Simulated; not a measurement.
## SiC: single-point calculation

SiC (P1, 6 atoms in the cell), computed with DFT, PBE, dispersion d3bj, plane waves, PAW, no spin polarisation.

The structure derives from a Materials Project entry. Figures and captions count atoms from 1; the log counts them from 0 in places.

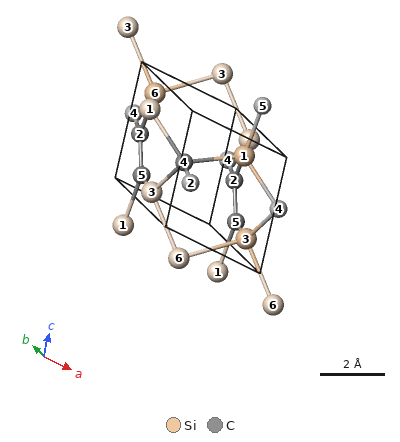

The structure (ball-and-stick view of the cell of the calculation, seen slightly off an axis; neighbours outside the cell are drawn fainter; atoms are numbered from 1 in the order of the input).

Input file:
```yaml
crystal:
  lattice:
    - [1.7407793746, -0.0915962503, -2.8934151182]
    - [-2.6194318479, -4.7051673168, -0.1084686468]
    - [-2.7125286931, 4.7595704774, 0.1055343613]
  atoms:
    - { symbol: Si, position: [0.8289024041, 0.40183384, 0.7755477618] }
    - { symbol: C, position: [1.0460982369, 0.8396786856, 0.4653338368] }
    - { symbol: Si, position: [0.8971896784, 0.1784827579, 0.1818768583] }
    - { symbol: C, position: [0.1317026646, 0.1645213626, 0.5396609984] }
    - { symbol: C, position: [-0.0196706027, 0.5492066219, 0.2055830807] }
    - { symbol: Si, position: [0.1157776187, 0.866276732, 0.831997464] }
basis:
  ecutwfc: 420
kpoints:
  mp_grid: { grid: [12, 8, 8] }
hamiltonian:
  xc: pbe
  dispersion: d3bj
scf:
  occupations: { method: tetrahedron_uncorrected }
output:
  forces: true
  eigenvalues: true
  stress: true
```

Launched with:
```bash
dft run input.yaml --threads 1 --pin off --max-ram 2560MiB --backend cpu --events-out ev --progress --plain --runs-dir out
```

The program's output:
```
Engine: dft, x86_64-unknown-linux-gnu
Pseudopotentials: kind: paw
Pseudopotential: Si, paw, valence charge 4, recommended cutoff 420 eV (normal), Si.paw
Pseudopotential: C, paw, valence charge 4, recommended cutoff 420 eV (normal), C.paw
Functional definition: PBE
  parameter kappa = 0.804
  parameter beta = 0.06672455060314922
  exchange = pbe_x(kappa = kappa, mu = beta*pi^2/3)
  correlation = pbe_c(beta = beta)
Crystal: 6 atoms, lattice volume = 72.984 Å³
Basis set: ecut = 420 eV, 1423 PW (Γ), exchange–correlation on 48×80×80 points (8 copies of the dense FFT grid, shifted against one another)
Bands: 18, of which v1, the nominal top of the filled ones, is band 12 counted from 1 (11 counted from 0)
Symmetry: 1 space group operations
Space group: P1 (ITA 1), of the structure as read, at distance tolerance 4.2e-5 Å
k-points: 388 of 768 (time reversal used)
Non-local potential: Si, projectors of the file, l = 0: 2, l = 1: 2, l = 2: 2
Non-local potential: C, projectors of the file, l = 0: 2, l = 1: 2, l = 2: 1
PAW form: soft (Blöchl's): semilocal exchange-correlation on the pseudo side does not see the compensation charge
PAW one-centre angular grid: Si, 110 points (default); XC on 64 Gauss nodes
PAW one-centre angular grid: C, 110 points (default); XC on 64 Gauss nodes
Initial density: superposition of atomic densities (neutral atoms: chi_scale 0, normalization atom), corrected by the library's trained network
Initial wavefunctions: pseudopotential atomic-orbital guess
Functional: x = pbe(κ = 0.804, μ = 0.2195149727645171), c = pbe(β = 0.06672455060314922)
SCF iter   1: F=—  HF=-2659.280522 eV  |F-HF|=—  |Δ(HF+E_count)|=         —  Δρ=6.51e-3  dr2=3.15e-2  ethr=1.77e-3  ⟨swp⟩=6.5  Hψ=43466  notcnv=0
preconditioner: auto → Kerker (q_TF=auto, 2.267 Å⁻¹)  [metal: no gap  n_scr=12 (ndim 8)  ℏωp=21.3 eV  f_vac=0.000]
SCF iter   2: F=—  HF=-2659.276361 eV  |F-HF|=—  |Δ(HF+E_count)|=   4.16e-3  Δρ=3.44e-3  dr2=8.49e-3  ethr=1.31e-4  ⟨swp⟩=2.4  Hψ=12775  notcnv=0  defer=400
SCF iter   3: F=—  HF=-2659.274914 eV  |F-HF|=—  |Δ(HF+E_count)|=   1.45e-3  Δρ=1.24e-3  dr2=1.45e-3  ethr=3.54e-5  ⟨swp⟩=2.7  Hψ=12239  notcnv=0  defer=574
SCF iter   4: F=—  HF=-2659.274702 eV  |F-HF|=—  |Δ(HF+E_count)|=   2.12e-4  Δρ=3.01e-4  dr2=6.81e-5  ethr=6.05e-6  ⟨swp⟩=2.5  Hψ=12277  notcnv=0  defer=574
SCF iter   5: F=—  HF=-2659.274717 eV  |F-HF|=—  |Δ(HF+E_count)|=   1.52e-5  Δρ=7.40e-5  dr2=5.54e-6  ethr=2.84e-7  ⟨swp⟩=2.6  Hψ=12322  notcnv=0  defer=574
SCF iter   6: F=—  HF=-2659.274718 eV  |F-HF|=—  |Δ(HF+E_count)|=   1.00e-6  Δρ=2.77e-5  dr2=7.83e-7  ethr=2.31e-8  ⟨swp⟩=2.7  Hψ=12542  notcnv=0  defer=574
SCF iter   7: F=—  HF=-2659.274718 eV  |F-HF|=—  |Δ(HF+E_count)|=   1.90e-7  Δρ=1.00e-5  dr2=1.25e-7  ethr=3.26e-9  ⟨swp⟩=2.5  Hψ=12222  notcnv=0  defer=574
SCF iter   8: F=-2659.274718 eV  HF=-2659.274718 eV  |F-HF|=3.45e-9  |Δ(HF+E_count)|=   2.75e-8  Δρ=3.90e-6  dr2=1.31e-8  ethr=4.17e-10  ⟨swp⟩=7.0  Hψ=31795  notcnv=0
SCF 1 converged in 8 iterations: F = -2659.274718 eV  dr2 = 1.31e-8
  greatest PAW one-centre occupation: 0.664 electrons in one spin orbital (limit 2), on the C atom at site 4 (counted from 0), in its partial waves of l = 0
SCF converged after 8 iterations
Free energy (F): -2659.274718 eV
Harris-Foulkes:  -2659.274718 eV  (|F-HF|=3.45e-9)
Internal energy: -2659.274718 eV  (E = F + TS)
E sigma→0 (E₀):  -2659.274718 eV
Fermi energy:    8.950755 eV
--- Per-component energies (eV) ---
  E_band       = 38.920917
  E_kinetic    = 394.064552
  E_local      = -443.602808  (includes V_loc(G=0)·N_el)
  E_nonlocal   = 158.883397
  E_hartree    = 138.726242
  E_xc         = -311.351437
  E_vxc        = -321.056154  (∫ρ·V_xc dr)
  E_paw        = -1835.698801  (= ΣΔE_a)
  E_vpaw       = -26.821240  (= ΣTr[D̂ρ^β])
  E_aug_tail   = 0.000039  (compensation charges beyond the density's cutoff)
  E_ewald      = -758.656371
  E_disp       = -1.639531  (pairwise vdW)
  E_smearing   = -0.000000  (= −TS)
  E_closure    = -0.000000  (closes the sum)
  Σ components = -2659.274718   (vs F -2659.274718, Δ=0.00e0)
--- Forces (eV/Å), atoms counted from 1 ---
  atom   1  Si    -0.00035126    -0.00178158     0.00112433
  atom   2  C      0.00098628     0.00085358     0.00151253
  atom   3  Si     0.00442709     0.00392902     0.00387395
  atom   4  C     -0.00341432    -0.00044667    -0.00742889
  atom   5  C      0.00235407    -0.00439623    -0.00207082
  atom   6  Si    -0.00402284     0.00183303     0.00298412
  max |Σ_I F_I| component: 2.10e-5 eV/Å
--- Stress (GPa, compression-positive) ---
        0.013618       0.012644      -0.046120
        0.012646      -0.029235       0.003096
       -0.046119       0.003097      -0.011566
  P = ⅓ Tr σ = -0.0091 GPa (-0.091 kbar)
--- Band table (eV; the first three rows and the last of 388) ---
  k-point 0: bands = ["-7.9689", "-3.9590", "-2.4222", "-0.6735", "0.6950", "1.5979", "2.1602", "4.4098", "6.3982", "6.4766", "7.7251", "8.2049", "10.1201", "10.8010", "11.7852", "12.1759", "13.4735", "14.3946"]
  k-point 1: bands = ["-7.8932", "-4.1373", "-2.5645", "-0.4315", "0.3675", "1.3959", "3.1317", "4.3373", "6.2438", "6.6575", "7.4270", "8.1486", "9.8826", "11.0065", "11.6830", "12.2114", "13.6150", "14.6118"]
  k-point 2: bands = ["-7.6850", "-4.5601", "-2.8406", "-0.5739", "0.5053", "1.8262", "4.1204", "4.4113", "5.7916", "6.6285", "7.0826", "8.3040", "9.5807", "11.0321", "11.5406", "12.4988", "13.4687", "14.5338"]
  k-point 387: bands = ["-6.6623", "-4.4942", "-1.8613", "-0.4384", "0.4983", "1.8526", "2.1586", "2.9623", "3.8563", "4.6923", "6.9011", "7.4170", "9.3706", "10.6333", "12.5781", "12.7585", "14.1398", "14.3806"]
```

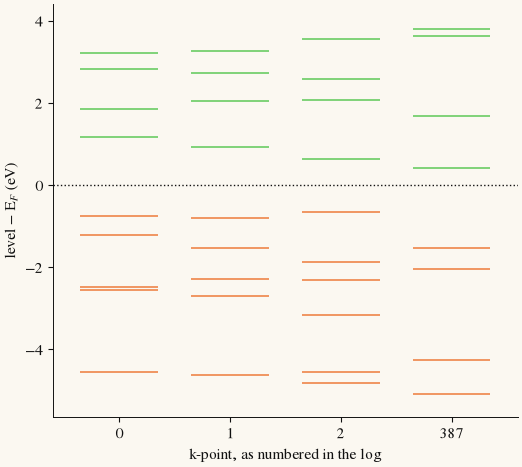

Kohn–Sham levels near the Fermi level (dotted) at the few k-points that the log prints; levels within 0.02 eV of each other stand side by side. The system is metallic on the full mesh.

Results in brief:

| quantity | value |
| --- | --- |
| outcome | converged |
| space group (tolerance 0.01 Å) | P1 (1) |
| electrons treated | 24 |
| free energy | −2659.2747 eV |
| Fermi energy | 8.951 eV |
| gap on the k-point mesh | none (metallic) |
| pressure | −0.01 GPa |
| largest force (length of the vector) | 0.008 eV/Å |
| hardware | 1 thread of Intel Xeon (Granite Rapids), 128 GiB of memory available, shared host |
| wall time | 24 s |
| peak memory | 0.7 GiB |

Notes:

Settings chosen away from the usual ones: scf.occupations.width removed; scf.occupations.method set to tetrahedron_uncorrected (from gaussian).
